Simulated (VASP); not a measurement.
# B2O: phonons from a supercell, part 3 of 4

Aim: the phonon dispersion and thermal properties of B2O. The start is a cell from a database of measured crystal structures.

VASP 6.6.1; PBEsol; plane waves and PAW (O, B).

So far. Step 2 (Relax the host): An edge changed by 23 % against the database cell. In a metal the coarse mesh may share the blame. Step 3 (Tight relaxation): The run ended after 18 ionic steps, 0.092 eV below its first step, once forces and stress met EDIFFG = -0.002.

## Step 4: Force constants in the supercell

System of this step: B2O. The cell holds 54 atoms: 18 O and 36 B. Its edges and angles: a = 7.539 Å, b = 7.539 Å, c = 9.449 Å, α = 90.0°, β = 90.0°, γ = 120.0°. It derives from B2O.

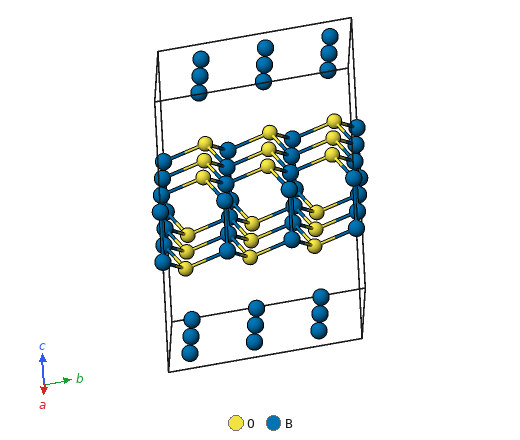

The cell of this step (oxygen yellow, boron blue). Bonds to atoms that aren't drawn are left out. Some periodic images of atoms are drawn too.

Each independent atom is moved by 0.015 Å both ways; the forces give the force constants out to half the supercell.

Contents of INCAR:

```
SYSTEM = B2O
PREC = Accurate
ENCUT = 480
EDIFF = 1E-07
NELM = 120
ISMEAR = 1
SIGMA = 0.2
LREAL = Auto
ALGO = Fast
GGA = PS
NBANDS = 148
LWAVE = .FALSE.
LCHARG = .FALSE.
KPAR = 4
IBRION = 6
NSW = 1
NFREE = 2
POTIM = 0.015
ISIF = 0
ADDGRID = .TRUE.
```

Contents of POSCAR:

```
B2O
1.0
    7.5394386021      0.0000000000      0.0000000000
   -3.7697193009      6.5293453596      0.0000000000
    0.0000000000      0.0000000000      9.4486400236
O B
18 36
Direct
    0.1111111111      0.2222222222      0.6513691436
    0.1111111111      0.5555555556      0.6513691436
    0.1111111111      0.8888888889      0.6513691436
    0.4444444444      0.2222222222      0.6513691436
    0.4444444444      0.5555555556      0.6513691436
    0.4444444444      0.8888888889      0.6513691436
    0.7777777778      0.2222222222      0.6513691436
    0.7777777778      0.5555555556      0.6513691436
    0.7777777778      0.8888888889      0.6513691436
    0.2222222222      0.1111111111      0.3486308564
    0.2222222222      0.4444444444      0.3486308564
    0.2222222222      0.7777777778      0.3486308564
    0.5555555556      0.1111111111      0.3486308564
    0.5555555556      0.4444444444      0.3486308564
    0.5555555556      0.7777777778      0.3486308564
    0.8888888889      0.1111111111      0.3486308564
    0.8888888889      0.4444444444      0.3486308564
    0.8888888889      0.7777777778      0.3486308564
    0.1111111111      0.2222222222      0.9640982806
    0.1111111111      0.5555555556      0.9640982806
    0.1111111111      0.8888888889      0.9640982806
    0.4444444444      0.2222222222      0.9640982806
    0.4444444444      0.5555555556      0.9640982806
    0.4444444444      0.8888888889      0.9640982806
    0.7777777778      0.2222222222      0.9640982806
    0.7777777778      0.5555555556      0.9640982806
    0.7777777778      0.8888888889      0.9640982806
    0.2222222222      0.1111111111      0.0359017194
    0.2222222222      0.4444444444      0.0359017194
    0.2222222222      0.7777777778      0.0359017194
    0.5555555556      0.1111111111      0.0359017194
    0.5555555556      0.4444444444      0.0359017194
    0.5555555556      0.7777777778      0.0359017194
    0.8888888889      0.1111111111      0.0359017194
    0.8888888889      0.4444444444      0.0359017194
    0.8888888889      0.7777777778      0.0359017194
    0.0000000000      0.0000000000      0.5926436322
    0.0000000000      0.3333333333      0.5926436322
    0.0000000000      0.6666666667      0.5926436322
    0.3333333333      0.0000000000      0.5926436322
    0.3333333333      0.3333333333      0.5926436322
    0.3333333333      0.6666666667      0.5926436322
    0.6666666667      0.0000000000      0.5926436322
    0.6666666667      0.3333333333      0.5926436322
    0.6666666667      0.6666666667      0.5926436322
    0.0000000000      0.0000000000      0.4073563678
    0.0000000000      0.3333333333      0.4073563678
    0.0000000000      0.6666666667      0.4073563678
    0.3333333333      0.0000000000      0.4073563678
    0.3333333333      0.3333333333      0.4073563678
    0.3333333333      0.6666666667      0.4073563678
    0.6666666667      0.0000000000      0.4073563678
    0.6666666667      0.3333333333      0.4073563678
    0.6666666667      0.6666666667      0.4073563678
```

Contents of KPOINTS:

```
Automatic mesh
0
Gamma
5 5 4
0 0 0
```

The projector-augmented-wave data sets are O and B (PBE family, release 64).

On the command line:

```bash
$ mpirun -np 4 vasp_std
```

Output:

```text
[banner, memory and clock lines left out]
running    4 mpi-ranks, on    1 nodes
 distrk:  each k-point on    1 cores,    4 groups
 distr:  one band on    1 cores,    1 groups

 POSCAR found type information on POSCAR O B
 POSCAR found :  2 types and      54 ions
 [... a notice as in an earlier step ...]

 LDA part: xc-table for (Slater+PW92), standard interpolation
 POSCAR, INCAR and KPOINTS ok, starting setup
 FFT: planning ... GRIDC
 FFT: planning ... GRID_SOFT
 FFT: planning ... GRID
 WAVECAR not read
 entering main loop
       N       E                     dE             d eps       ncg     rms          rms(c)
DAV:   1     0.949205287098E+03    0.94921E+03   -0.10544E+05  5032   0.129E+03
DAV:   2    -0.314253047407E+03   -0.12635E+04   -0.11904E+04  6184   0.292E+02
DAV:   3    -0.400134466822E+03   -0.85881E+02   -0.84198E+02  5880   0.741E+01
DAV:   4    -0.401699340153E+03   -0.15649E+01   -0.15576E+01  5960   0.102E+01
DAV:   5    -0.401737820881E+03   -0.38481E-01   -0.38419E-01  5904   0.147E+00    0.296E+01
RMM:   6    -0.377289827598E+03    0.24448E+02   -0.37239E+01  5032   0.133E+01    0.134E+01
RMM:   7    -0.373812175474E+03    0.34777E+01   -0.12266E+01  5032   0.686E+00    0.551E+00
RMM:   8    -0.373530823485E+03    0.28135E+00   -0.88718E-01  5032   0.224E+00    0.187E+00
RMM:   9    -0.373486630068E+03    0.44193E-01   -0.22388E-01  5043   0.993E-01    0.454E-01
RMM:  10    -0.373480940031E+03    0.56900E-02   -0.11077E-01  5092   0.709E-01    0.488E-01
RMM:  11    -0.373474266112E+03    0.66739E-02   -0.39418E-02  5156   0.451E-01    0.159E-01
RMM:  12    -0.373473743190E+03    0.52292E-03   -0.74766E-03  5088   0.167E-01    0.104E-01
RMM:  13    -0.373473573050E+03    0.17014E-03   -0.14031E-03  5325   0.673E-02    0.403E-02
RMM:  14    -0.373473560208E+03    0.12842E-04   -0.42696E-04  5187   0.460E-02    0.128E-02
RMM:  15    -0.373473560420E+03   -0.21183E-06   -0.61300E-05  5423   0.155E-02    0.306E-03
RMM:  16    -0.373473561615E+03   -0.11951E-05   -0.11854E-05  5353   0.768E-03    0.447E-03
RMM:  17    -0.373473561181E+03    0.43375E-06   -0.25466E-06  5343   0.304E-03    0.141E-03
RMM:  18    -0.373473561172E+03    0.94551E-08   -0.73779E-07  4443   0.169E-03
   1 F= -.37347356E+03 E0= -.37347700E+03  d E =0.103159E-01
 Found     6 degrees of freedom:
 Finite differences POTIM= 0.01500 DOF=   6
 bond charge predicted
       N       E                     dE             d eps       ncg     rms          rms(c)
DAV:   1    -0.373470384318E+03    0.31769E-02   -0.12428E+00 16060   0.297E+00    0.161E-01
RMM:   2    -0.373471014324E+03   -0.63001E-03   -0.11338E-02 15096   0.289E-01    0.932E-02
RMM:   3    -0.373470909604E+03    0.10472E-03   -0.16790E-03 15181   0.985E-02    0.240E-02
RMM:   4    -0.373470936539E+03   -0.26934E-04   -0.29717E-04 15875   0.385E-02    0.138E-02
RMM:   5    -0.373470938332E+03   -0.17928E-05   -0.51586E-05 15556   0.155E-02    0.708E-03
RMM:   6    -0.373470939226E+03   -0.89425E-06   -0.14064E-05 15114   0.772E-03    0.272E-03
RMM:   7    -0.373470939047E+03    0.17850E-06   -0.33001E-06 14542   0.391E-03    0.150E-03
RMM:   8    -0.373470939143E+03   -0.95573E-07   -0.10396E-06 13273   0.195E-03    0.539E-04
RMM:   9    -0.373470939150E+03   -0.72050E-08   -0.18507E-07 10008   0.867E-04
   2 F= -.37347094E+03 E0= -.37347438E+03  d E =0.103161E-01
[... from here on, the cycles between the ionic steps are left out ...]
   3 F= -.37347094E+03 E0= -.37347438E+03  d E =0.103161E-01
   4 F= -.37347159E+03 E0= -.37347502E+03  d E =0.102947E-01
   5 F= -.37347174E+03 E0= -.37347518E+03  d E =0.103364E-01
   6 F= -.37347196E+03 E0= -.37347540E+03  d E =0.103172E-01
   7 F= -.37347196E+03 E0= -.37347540E+03  d E =0.103170E-01
   8 F= -.37347320E+03 E0= -.37347665E+03  d E =0.103417E-01
   9 F= -.37347321E+03 E0= -.37347664E+03  d E =0.102909E-01
  10 F= -.37347089E+03 E0= -.37347433E+03  d E =0.103158E-01
  11 F= -.37347089E+03 E0= -.37347433E+03  d E =0.103158E-01
  12 F= -.37347034E+03 E0= -.37347378E+03  d E =0.103244E-01
 Finite differences progress:
  Degree of freedom:   6/  6
  Displacement:        1/  2
  Total:              11/ 12
 bond charge predicted
       N       E                     dE             d eps       ncg     rms          rms(c)
DAV:   1    -0.373470085257E+03    0.25350E-03   -0.75550E-01  5088   0.187E+00    0.232E-01
RMM:   2    -0.373470247341E+03   -0.16208E-03   -0.80679E-03  5037   0.233E-01    0.135E-01
RMM:   3    -0.373470114923E+03    0.13242E-03   -0.14358E-03  5078   0.846E-02    0.416E-02
RMM:   4    -0.373470141022E+03   -0.26099E-04   -0.30332E-04  5306   0.337E-02    0.189E-02
RMM:   5    -0.373470136904E+03    0.41179E-05   -0.45337E-05  5104   0.142E-02    0.520E-03
RMM:   6    -0.373470137425E+03   -0.52016E-06   -0.68729E-06  5151   0.566E-03    0.214E-03
RMM:   7    -0.373470137589E+03   -0.16450E-06   -0.17065E-06  4797   0.259E-03    0.122E-03
RMM:   8    -0.373470137615E+03   -0.26184E-07   -0.30973E-07  3597   0.114E-03
  13 F= -.37347014E+03 E0= -.37347357E+03  d E =0.103062E-01
 Finite differences progress:
  Degree of freedom:   6/  6
  Displacement:        2/  2
  Total:              12/ 12
```

The job ended after 2.2 h (4 MPI ranks of AMD EPYC 7R43, shared host; peak memory 13 GiB; 8.5 h of CPU time).

[end of part 3 of 4]

[Lines on the potential files, build, host, timing and source positions are cut from VASP's logs without a mark.]

[Logs are printed without paths, hosts, clocks, repeated set-up lines and the standing remarks that a program may print on its own settings, such as how far it seeks lower states.]

[Hosts, paths, dates, database ids (printed as entryN), source tags and the programs' standing remarks are cut or masked in the printed files.]

[Runs that stopped without an error message from VASP are left out.]
